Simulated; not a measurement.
**Zr2Ni: further runs on the relaxed cell**

The task, for Zr2Ni: see whether it has a gap, which orbitals make up the states near it and how charge is shared, compare with the cell as listed and measure the bulk modulus from energies at several volumes.

Program: an electronic-structure code. Level of theory: DFT r2SCAN, scalar-relativistic, plane waves, PAW. These are calculated values, not measurements.

1 further run of the same task is left out (set aside as unsound or not needed).

## Step 1: The system as given

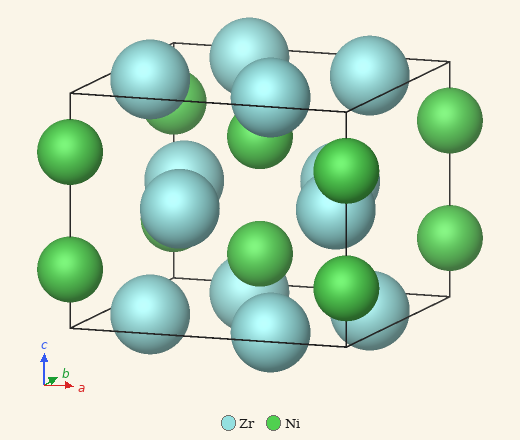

The starting structure, seen slightly off an axis (zirconium light teal, nickel green). Atoms on the faces are drawn again on the opposite ones. The cell drawn here is the conventional one.

As a file:

```
CELL_PARAMETERS angstrom
-3.23593 3.23593 2.62107
3.23593 -3.23593 2.62107
3.23593 3.23593 -2.62107
ATOMIC_POSITIONS crystal
Zr 0.16419 0.66419 0.82838
Zr 0.66419 0.83581 0.50000
Zr 0.83581 0.33581 0.17162
Zr 0.33581 0.16419 0.50000
Ni 0.75000 0.75000 0.00000
Ni 0.25000 0.25000 0.00000
```

This cell was relaxed beforehand with the same method: volume 18.30 Å³/atom, gap on the mesh none (metal).

## Step 2: Static run: bands, density of states and charges

Contents of input.yaml:

```yaml
crystal:
  lattice:
    - [-3.235934487, 3.235934487, 2.6210690761]
    - [3.235934487, -3.235934487, 2.6210690761]
    - [3.235934487, 3.235934487, -2.6210690761]
  atoms:
    - { symbol: Zr, position: [0.1641897203, 0.6641897203, 0.8283794406] }
    - { symbol: Zr, position: [0.6641897203, 0.8358102797, 0.5] }
    - { symbol: Zr, position: [0.8358102797, 0.3358102797, 0.1716205594] }
    - { symbol: Zr, position: [0.3358102797, 0.1641897203, 0.5] }
    - { symbol: Ni, position: [0.75, 0.75, 0.0] }
    - { symbol: Ni, position: [0.25, 0.25, 0.0] }
basis:
  ecutwfc: 500
kpoints:
  mp_grid: { grid: [10, 10, 10] }
  band_path:
    path:
      - [[0.0, 0.0, 0.0], [0.0, 0.0, 0.5], [-0.5, 0.5, 0.5], [0.0, 0.0, 0.0], [0.41402026, 0.41402026, -0.41402026]]
      - [[-0.41402026, 0.58597974, 0.41402026], [-0.5, 0.5, 0.5]]
      - [[0.0, 0.0, 0.5], [0.25, 0.25, 0.25], [0.0, 0.5, 0.0], [0.0, 0.0, 0.0]]
    npoints: 14
hamiltonian:
  xc: r2scan
scf:
  occupations: { method: gaussian, width: 0.1 }
  n_extra_bands: 15
output:
  forces: true
  stress: true
  eigenvalues: true
  populations: true
  dos: { projected: true, de: 0.02, nscf_kmesh: { grid: [15, 15, 15] } }
  bader: true
  write_density: true
  write_potential: true
  elf: true
  volumetric_format: npy
```

On the command line:

```sh
$ dft run input.yaml --threads 1 --pin off --max-ram 2560MiB --backend cpu --events-out ev --progress --plain --runs-dir out
```

The program printed:

```text
Warning: RAYON_NUM_THREADS=1 ignored (pool sized by the plan → 1); use --threads N
scf.n_extra_bands = 15 over 42 filled bands (N_el = 84.0): the run solves 57 bands
Engine: dft, aarch64-unknown-linux-gnu
Pseudopotentials: kind: paw
Pseudopotential: Zr, paw, valence charge 12, recommended cutoff 500 eV (meta_gga), Zr.paw
Pseudopotential: Ni, paw, valence charge 18, recommended cutoff 500 eV (meta_gga), Ni.paw
Functional definition: r2SCAN
  parameter k0 = 0.174
  parameter k1 = 0.065
  parameter a1 = 4.9479
  exchange = r2scan_x(k0 = k0, k1 = k1, a1 = a1)
  correlation = r2scan_c
Crystal: 6 atoms, lattice volume = 109.784 Å³
Basis set: ecut = 500 eV, 2829 PW (Γ), exchange–correlation on 160×160×160 points (64 copies of the dense FFT grid, shifted against one another)
Bands: 57, of which v1, the nominal top of the filled ones, is band 42 counted from 1 (41 counted from 0)
Symmetry: 16 space group operations
Space group: I4/mcm (ITA 140), of the structure as read, at distance tolerance 4.8e-5 Å
k-points: 102 of 1000
Non-local potential: Zr, projectors of the file, l = 0: 3, l = 1: 2, l = 2: 2, l = 3: 2
Non-local potential: Ni, projectors of the file, l = 0: 3, l = 1: 2, l = 2: 3, l = 3: 1
PAW form: soft (Blöchl's): semilocal exchange-correlation on the pseudo side does not see the compensation charge
PAW frozen core: Zr, regenerated for the run's functional (the file was generated under x = pbe(κ = 0.804, μ = 0.2195149727645171), c = pbe(β = 0.06672455060314922))
PAW frozen core: Ni, regenerated for the run's functional (the file was generated under x = pbe(κ = 0.804, μ = 0.2195149727645171), c = pbe(β = 0.06672455060314922))
PAW one-centre angular grid: Zr, 590 points (default); XC on 160 Gauss nodes
PAW one-centre angular grid: Ni, 590 points (default); XC on 160 Gauss nodes
Initial density: superposition of atomic densities (neutral atoms: chi_scale 0, normalization atom), corrected by the library's trained network
Initial wavefunctions: pseudopotential atomic-orbital guess
Functional: x = r2scan, c = r2scan; τ floored in thin density (d = 2e-4 eV/Å³)
SCF iter   1: F=—  HF=-28472.440778 eV  |F-HF|=—  |Δ(HF+E_count)|=         —  Δρ=3.74e-2  dr2=1.37e0  dr2_τ=1.17e-1  ethr=1.77e-3  ⟨swp⟩=5.2  Hψ=18555  notcnv=0  defer=89
preconditioner: auto → Kerker (q_TF=auto, 2.609 Å⁻¹)  [metal: Δε(μ)=0.007 eV  Ē_g=5.349 eV  σ=0.100 eV  W_gap=0.04  n_scr=34 (ndim 8)  ℏωp=21.3 eV  f_vac=0.000  D(μ)=5.66/eV (n_scr^D=46)]
SCF iter   2: F=—  HF=-28472.931139 eV  |F-HF|=—  |Δ(HF+E_count)|=   4.90e-1  Δρ=8.08e-2  dr2=5.40e0  dr2_τ=4.31e-2  ethr=1.63e-3  ⟨swp⟩=2.9  Hψ=9533  notcnv=0  defer=737  recentre
SCF iter   3: F=—  HF=-28472.578244 eV  |F-HF|=—  |Δ(HF+E_count)|=   3.53e-1  Δρ=1.52e-2  dr2=2.41e-1  dr2_τ=1.32e-3  ethr=1.63e-3  ⟨swp⟩=2.3  Hψ=7611  notcnv=0  defer=736
SCF iter   4: F=—  HF=-28472.565839 eV  |F-HF|=—  |Δ(HF+E_count)|=   1.24e-2  Δρ=7.69e-3  dr2=4.02e-2  dr2_τ=6.55e-4  ethr=2.87e-4  ⟨swp⟩=2.0  Hψ=7435  notcnv=0  defer=737
SCF iter   5: F=—  HF=-28472.563993 eV  |F-HF|=—  |Δ(HF+E_count)|=   1.85e-3  Δρ=2.35e-3  dr2=4.40e-3  dr2_τ=6.00e-5  ethr=4.79e-5  ⟨swp⟩=2.0  Hψ=6932  notcnv=0  defer=737
SCF iter   6: F=—  HF=-28472.564337 eV  |F-HF|=—  |Δ(HF+E_count)|=   3.44e-4  Δρ=1.56e-3  dr2=2.27e-3  dr2_τ=2.90e-5  ethr=5.24e-6  ⟨swp⟩=2.0  Hψ=7706  notcnv=0  defer=737
SCF iter   7: F=—  HF=-28472.564347 eV  |F-HF|=—  |Δ(HF+E_count)|=   9.67e-6  Δρ=1.07e-3  dr2=1.03e-3  dr2_τ=5.77e-6  ethr=2.70e-6  ⟨swp⟩=1.0  Hψ=5076  notcnv=0  defer=737
SCF iter   8: F=—  HF=-28472.564298 eV  |F-HF|=—  |Δ(HF+E_count)|=   4.89e-5  Δρ=5.61e-5  dr2=2.82e-6  dr2_τ=1.17e-7  ethr=1.23e-6  ⟨swp⟩=1.2  Hψ=5096  notcnv=0  defer=737
SCF iter   9: F=—  HF=-28472.564298 eV  |F-HF|=—  |Δ(HF+E_count)|=   5.95e-7  Δρ=2.88e-5  dr2=6.93e-7  dr2_τ=6.42e-9  ethr=3.35e-9  ⟨swp⟩=2.0  Hψ=9362  notcnv=0  defer=737
SCF iter  10: F=-28472.564298 eV  HF=-28472.564298 eV  |F-HF|=6.70e-8  |Δ(HF+E_count)|=   6.82e-9  Δρ=1.06e-5  dr2=9.62e-8  dr2_τ=6.07e-10  ethr=1.19e-10  ⟨swp⟩=11.6  Hψ=40319  notcnv=0
SCF 1 converged in 10 iterations: F = -28472.564298 eV  dr2 = 9.62e-8
NSCF: frozen V_eff on 115 k-points
NSCF: frozen V_eff on 288 k-points
SCF converged after 10 iterations
Free energy (F): -28472.564298 eV
Harris-Foulkes:  -28472.564298 eV  (|F-HF|=6.70e-8)
Internal energy: -28472.536737 eV  (E = F + TS)
E sigma→0 (E₀):  -28472.550517 eV
Entropy (-TS):   -0.027561 eV (-4.593 meV/atom)
Fermi energy:    15.359430 eV
--- Per-component energies (eV) ---
  E_band       = -1069.317796
  E_kinetic    = 1898.683792
  E_local      = -11628.977491  (includes V_loc(G=0)·N_el)
  E_nonlocal   = 1594.458216
  E_hartree    = 4760.993411
  E_xc         = -781.247068
  E_vxc        = -1080.754536  (∫ρ·V_xc dr)
  E_paw        = -15170.601977  (= ΣΔE_a)
  E_vpaw       = -1442.682670  (= ΣTr[D̂ρ^β])
  E_aug_tail   = 0.000486  (compensation charges beyond the density's cutoff)
  E_vtau       = 68.002974  (kinetic-family band-sum trace: ∫τ·v_τ [+ j·A + Jᵃ·Aᵃ] dr)
  E_ewald      = -9144.587001
  E_core_change = -1.259104  (= ΣΔE_core)
  E_smearing   = -0.027561  (= −TS)
  E_closure    = 0.000000  (closes the sum)
  Σ components = -28472.564298   (vs F -28472.564298, Δ=0.00e0)
--- Forces (eV/Å), atoms counted from 1 ---
  atom   1  Zr    -0.00051517    -0.00051517     0.00000000
  atom   2  Zr     0.00051517    -0.00051517     0.00000000
  atom   3  Zr     0.00051517     0.00051517     0.00000000
  atom   4  Zr    -0.00051517     0.00051517     0.00000000
  atom   5  Ni    -0.00000000    -0.00000000     0.00000000
  atom   6  Ni    -0.00000000     0.00000000     0.00000000
  max |Σ_I F_I| component: 1.04e-17 eV/Å
--- Stress (GPa, compression-positive) ---
       -0.027399       0.000000       0.000000
        0.000000      -0.027399       0.000000
        0.000000      -0.000000      -0.010606
  P = ⅓ Tr σ = -0.0218 GPa (-0.218 kbar)
--- Band table (eV; the first three rows and the last of 102) ---
  k-point 0: bands = ["-91.6510", "-91.6452", "-50.6293", "-50.5606", "-50.5456", "-50.5456", "-50.5391", "-50.5391", "-34.8400", "-34.7369", "-34.6505", "-34.6505", "-12.4736", "-12.3637", "-12.3637", "-12.3636", "-12.2425", "-12.2425", "-12.0682", "-12.0238", "-11.9571", "-11.7454", "-11.7454", "-11.6872", "8.4315", "11.4444", "11.7906", "12.0506", "12.0506", "12.7583", "13.0000", "13.0551", "13.0997", "13.7187", "13.7187", "13.9614", "14.4019", "14.4019", "14.4562", "15.1739", "15.1739", "15.4707", "15.5149", "15.7349", "15.7349", "15.8961", "17.2947", "17.3122", "17.4482", "17.8488", "17.8488", "19.5952", "20.2067", "20.2067", "20.5498", "22.2185", "22.8665"]
  k-point 1: bands = ["-91.6510", "-91.6452", "-50.6293", "-50.5606", "-50.5457", "-50.5457", "-50.5391", "-50.5391", "-34.8366", "-34.7372", "-34.6536", "-34.6505", "-12.4644", "-12.3840", "-12.3781", "-12.3643", "-12.2403", "-12.2128", "-12.0610", "-12.0048", "-11.9668", "-11.7664", "-11.7452", "-11.6912", "8.5313", "11.4984", "11.7184", "12.0911", "12.0994", "12.7057", "12.9937", "13.0003", "13.0489", "13.7226", "13.7473", "13.8987", "14.3544", "14.4468", "14.4751", "15.0694", "15.1781", "15.4053", "15.5011", "15.7352", "15.7477", "15.9345", "17.3402", "17.3802", "17.5302", "17.7893", "17.7948", "19.6581", "20.1099", "20.2989", "20.5827", "22.0148", "22.2690"]
  k-point 2: bands = ["-91.6510", "-91.6452", "-50.6294", "-50.5606", "-50.5457", "-50.5456", "-50.5391", "-50.5391", "-34.8271", "-34.7378", "-34.6625", "-34.6504", "-12.4363", "-12.4137", "-12.4107", "-12.3659", "-12.2317", "-12.1607", "-12.0465", "-11.9896", "-11.9582", "-11.8230", "-11.7459", "-11.7035", "8.8187", "11.6038", "11.6494", "12.1499", "12.1992", "12.5664", "12.7873", "12.9910", "13.0369", "13.6702", "13.7325", "13.7970", "14.1928", "14.4287", "14.5887", "14.8965", "15.2164", "15.2475", "15.5037", "15.7276", "15.7886", "15.9513", "17.4085", "17.6419", "17.6613", "17.6690", "17.7676", "19.8040", "19.8588", "20.4578", "20.6635", "21.4555", "21.7561"]
  k-point 101: bands = ["-91.6510", "-91.6452", "-50.6294", "-50.5605", "-50.5458", "-50.5458", "-50.5391", "-50.5391", "-34.7364", "-34.7364", "-34.7072", "-34.6973", "-12.6435", "-12.4824", "-12.3487", "-12.2001", "-12.1302", "-12.1302", "-12.0719", "-11.9048", "-11.9036", "-11.9036", "-11.7969", "-11.7969", "10.9883", "11.9910", "11.9910", "12.0397", "12.2066", "12.7783", "12.7783", "12.7882", "12.9328", "12.9454", "13.0649", "13.1192", "13.6926", "13.6926", "14.6194", "14.6194", "14.7356", "14.9903", "15.3240", "16.3915", "16.6928", "16.7934", "16.8676", "16.8676", "17.8802", "18.3786", "18.4946", "18.4946", "19.8585", "19.9455", "19.9455", "20.2499", "20.6983"]
--- Löwdin populations: 6 sites ---
  site symbol       q [e]
     0     Zr     11.9642
     1     Zr     11.9642
     2     Zr     11.9642
     3     Zr     11.9642
     4     Ni     17.7269
     5     Ni     17.7269
  spilling = 0.008208 (of n_electrons = 84.000000)
--- Bader charges: 6 sites ---
  site symbol  charge [e]  shift [e]
     0     Zr      0.7380     0.0000
     1     Zr      0.7380     0.0000
     2     Zr      0.7380     0.0000
     3     Zr      0.7380     0.0000
     4     Ni     -1.4765     0.0000
     5     Ni     -1.4756     0.0000
  estimated error of the sums over rays = 5.8e-4 e
```

It took 4.2 min on 1 thread of Arm Neoverse V2, shared host; peak memory 1.6 GiB.

By site:

| atom | Löwdin electrons | Bader charge (e) | Bader volume (Å³) |
| --- | --- | --- | --- |
| Zr1 | 11.96 | +0.74 | 18.4 |
| Zr2 | 11.96 | +0.74 | 18.4 |
| Zr3 | 11.96 | +0.74 | 18.4 |
| Zr4 | 11.96 | +0.74 | 18.4 |
| Ni5 | 17.73 | -1.48 | 18.2 |
| Ni6 | 17.73 | -1.48 | 18.2 |

The Löwdin counts miss 0.69 of the 84 electrons, which the atomic orbitals do not span, so they are no charges.

From bands.tsv, the levels nearest the Fermi level at the path's corners, in eV from the Fermi level:

```tsv
point	band 39	band 40	band 41	band 42	band 43	band 44	band 45	band 46
Γ	-0.90	-0.18	-0.18	0.11	0.15	0.38	0.38	0.54
X	-0.90	-0.85	-0.51	-0.45	0.34	0.43	0.60	0.62
M	-0.74	-0.74	-0.62	-0.37	-0.04	1.03	1.33	1.43
Γ	-0.90	-0.18	-0.18	0.11	0.15	0.38	0.38	0.54
Z	-0.84	-0.60	-0.60	-0.60	0.03	1.08	1.52	1.64
Z0	-0.84	-0.60	-0.60	-0.60	0.03	1.08	1.52	1.64
M	-0.74	-0.74	-0.62	-0.37	-0.04	1.03	1.33	1.43
X	-0.90	-0.85	-0.51	-0.45	0.34	0.43	0.60	0.62
P	-0.24	-0.24	-0.02	-0.02	-0.02	-0.02	0.63	0.63
N	-0.59	-0.59	-0.27	-0.27	0.68	0.68	0.83	0.83
Γ	-0.90	-0.18	-0.18	0.11	0.15	0.38	0.38	0.54
```

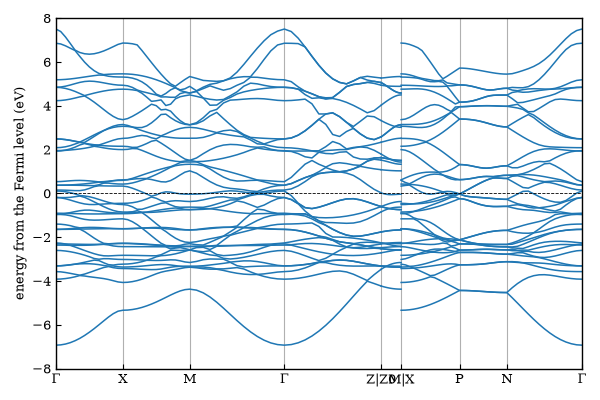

Bands along the path. Deeper bands lie below the window drawn.

Counts of states by energy window (eV from the Fermi level), total and by projection:

```
from  to  total  Zr 5s  Zr 4d  Ni 3d
  -6  -5   0.92   0.39   0.10   0.03
  -5  -4   1.24   0.33   0.33   0.07
  -4  -3   6.78   1.05   2.26   3.00
  -3  -2  12.42   0.32   2.13   9.52
  -2  -1   6.61   0.41   2.04   3.87
  -1   0   7.76   0.39   5.65   1.21
   0   1   6.38   0.31   4.52   0.79
   1   2   4.79   0.19   3.52   0.63
   2   3   3.95   0.08   3.43   0.28
   3   4   4.11   0.11   3.61   0.18
```

The solved bands begin to run out at 4.9 eV, so nothing above is shown.

Below -6 eV lie 48 or so more states.

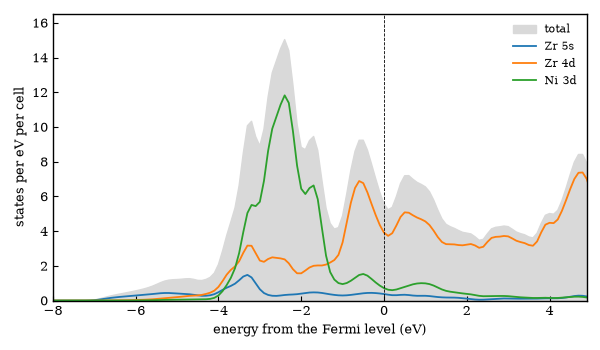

Total and projected density of states, smoothed over about 0.40 eV.

Axes a, b and c in the maps are those of this run's conventional cell (a, b, c = 6.472, 6.472, 5.242 Å).

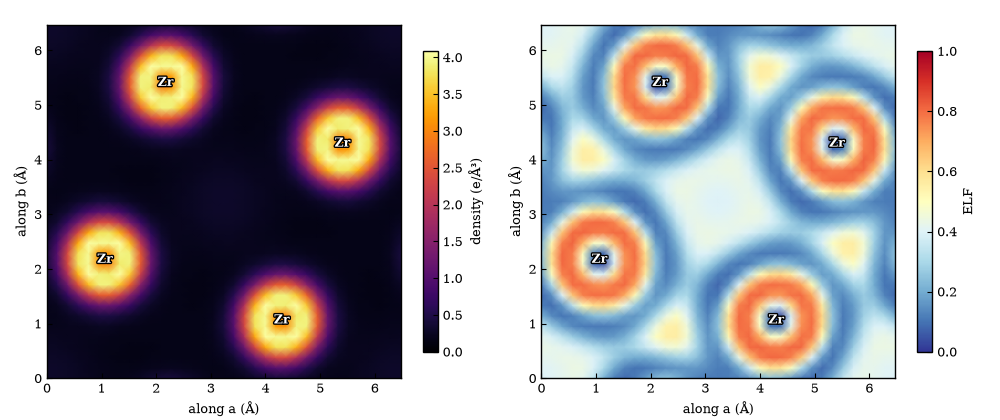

Density (left) and ELF (right) in a lattice plane of the grid's cell (edges 6.47 and 6.47 Å, at 0.000 of the third edge), which holds Zr. Only atoms in the plane are labelled. Both are smooth fields of the valence electrons: close to the nuclei they are not physical.

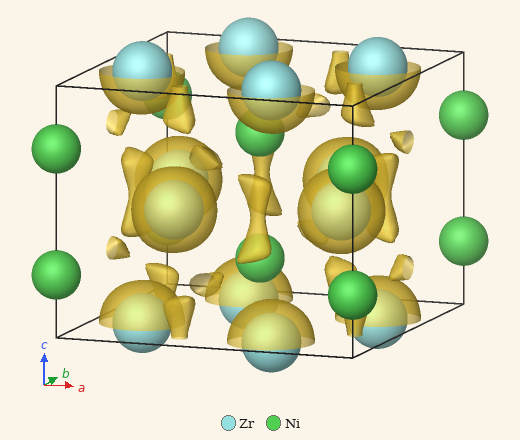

Surface of ELF = 0.54, drawn in one cell.

Maxima of ELF outside the ion cores: 0.60 between the atoms, 1.9 Å from Zr.

## Step 3: The cell as listed, for comparison

Contents of input.yaml:

```yaml
crystal:
  lattice:
    - [-3.2385, 3.2385, 2.6205]
    - [3.2385, -3.2385, 2.6205]
    - [3.2385, 3.2385, -2.6205]
  atoms:
    - { symbol: Zr, position: [0.1629, 0.6629, 0.8258] }
    - { symbol: Zr, position: [0.6629, 0.8371, 0.5] }
    - { symbol: Zr, position: [0.8371, 0.3371, 0.1742] }
    - { symbol: Zr, position: [0.3371, 0.1629, 0.5] }
    - { symbol: Ni, position: [0.75, 0.75, 0.0] }
    - { symbol: Ni, position: [0.25, 0.25, 0.0] }
basis:
  ecutwfc: 500
kpoints:
  mp_grid: { grid: [10, 10, 10] }
hamiltonian:
  xc: r2scan
scf:
  occupations: { method: gaussian, width: 0.1 }
output:
  forces: true
  stress: true
  eigenvalues: true
  populations: true
```

On the command line:

```sh
$ dft run input.yaml --threads 1 --pin off --max-ram 2560MiB --backend cpu --events-out ev --progress --plain --runs-dir out
```

The program printed, cut to the lines that bear on the results:

```text
Warning: RAYON_NUM_THREADS=1 ignored (pool sized by the plan → 1); use --threads N
[...]
[... 4 set-up lines as earlier in the session ...]
[...]
Crystal: 6 atoms, lattice volume = 109.934 Å³
Basis set: ecut = 500 eV, 2829 PW (Γ), exchange–correlation on 160×160×160 points (64 copies of the dense FFT grid, shifted against one another)
Bands: 51, of which v1, the nominal top of the filled ones, is band 42 counted from 1 (41 counted from 0)
[... 2 set-up lines as earlier in the session ...]
k-points: 102 of 1000
[...]
Free energy (F): -28472.561425 eV
[...]
E sigma→0 (E₀):  -28472.547168 eV
Entropy (-TS):   -0.028515 eV (-4.752 meV/atom)
Fermi energy:    15.328506 eV
[...]
--- Forces (eV/Å), atoms counted from 1 ---
  atom   1  Zr     0.08276377     0.08276377     0.00000000
  atom   2  Zr    -0.08276377     0.08276377     0.00000000
  atom   3  Zr    -0.08276377    -0.08276377     0.00000000
  atom   4  Zr     0.08276377    -0.08276377     0.00000000
  atom   5  Ni    -0.00000000    -0.00000000     0.00000000
  atom   6  Ni    -0.00000000    -0.00000000     0.00000000
[...]
--- Stress (GPa, compression-positive) ---
       -0.263046       0.000000       0.000000
        0.000000      -0.263046      -0.000000
        0.000000       0.000000      -0.413353
  P = ⅓ Tr σ = -0.3131 GPa (-3.131 kbar)
--- Band table (eV; the first three rows and the last of 102) ---
[...]
--- Löwdin populations: 6 sites ---
  site symbol       q [e]
     0     Zr     11.9633
     1     Zr     11.9633
     2     Zr     11.9633
     3     Zr     11.9633
     4     Ni     17.7290
     5     Ni     17.7290
  spilling = 0.008203 (of n_electrons = 84.000000)
```

Wall time 89 s (1 thread of Arm Neoverse V2, shared host); peak memory 0.96 GiB.

Site by site:

| atom | Löwdin electrons |
| --- | --- |
| Zr1 | 11.96 |
| Zr2 | 11.96 |
| Zr3 | 11.96 |
| Zr4 | 11.96 |
| Ni5 | 17.73 |
| Ni6 | 17.73 |

The Löwdin counts miss 0.69 of the 84 electrons, which the atomic orbitals do not span, so they are no charges.

## Step 4: The listed cell with its atoms relaxed

input.yaml: that of step 3 with these lines changed.

```diff
@@ -24,2 +24,5 @@
   eigenvalues: true
-  populations: true
+relax:
+  adjacent_minimum: "off"
+  f_tol: 0.01
+  max_steps: 40
```

On the command line:

```sh
$ dft run input.yaml --threads 1 --pin off --max-ram 2560MiB --backend cpu --events-out ev --progress --plain --runs-dir out
```

The program printed, cut to the lines that bear on the results:

```text
Warning: output.stress: scf.convergence.dr2_threshold = 1e-7 eV (the SCF's general default) is looser than the 6e-10 eV advised for a printed stress (1e-10 eV for each atom of the cell: 6). What an SCF threshold leaves in a stress goes as its square root, and in the free energy as the [...]
Warning: RAYON_NUM_THREADS=1 ignored (pool sized by the plan → 1); use --threads N
[...]
[... 4 set-up lines as earlier in the session ...]
[...]
Crystal: 6 atoms, lattice volume = 109.934 Å³
Basis set: ecut = 500 eV, 2829 PW (Γ), exchange–correlation on 160×160×160 points (64 copies of the dense FFT grid, shifted against one another)
Bands: 51, of which v1, the nominal top of the filled ones, is band 42 counted from 1 (41 counted from 0)
[... 2 set-up lines as earlier in the session ...]
[...]
  atom   3  Zr    -0.00287994    -0.00287994     0.00000000
  atom   4  Zr     0.00287994    -0.00287994     0.00000000
  atom   5  Ni     0.00000000     0.00000000     0.00000000
  atom   6  Ni     0.00000000     0.00000000     0.00000000
[...]
--- Stress (GPa, compression-positive) ---
       -0.249604       0.000000       0.000000
        0.000000      -0.249604       0.000000
        0.000000       0.000000      -0.124762
  P = ⅓ Tr σ = -0.2080 GPa (-2.080 kbar)
--- Band table (eV; the first three rows and the last of 102) ---
[...]
--- Relaxed structure (3 steps of the walk, 2 accepted, 0 SCFs on fresh bases) ---
  F+E_penalty+E_count = -28472.56414345 eV   max|allowed force component| = 2.875e-3 eV/Å
  atoms:
    - { symbol: Zr, position: [0.16413159152700937, 0.6641315915270096, 0.828263183054019] }
    - { symbol: Zr, position: [0.6641315915270095, 0.8358684084729904, 0.5] }
    - { symbol: Zr, position: [0.8358684084729904, 0.3358684084729905, 0.171736816945981] }
    - { symbol: Zr, position: [0.3358684084729906, 0.16413159152700946, 0.5] }
    - { symbol: Ni, position: [0.7499999999999999, 0.7499999999999999, -4.463803911216116e-20] }
    - { symbol: Ni, position: [0.24999999999999997, 0.24999999999999997, -4.463803911216116e-20] }
```

Run time: 4.2 min. Hardware: 1 thread of Arm Neoverse V2, shared host; peak memory 0.99 GiB.

Relaxation path:

| step | E - E(step 1) (eV/cell) | largest force component (eV/Å) |
| --- | --- | --- |
| 1 | 0.0000 | 0.0828 |
| 2 | 0.0226 | 0.2440 |
| 3 | -0.0027 | 0.0029 |

Step 1 is the start. Step 2 was tried and not accepted.

[end of part 1 of 2]
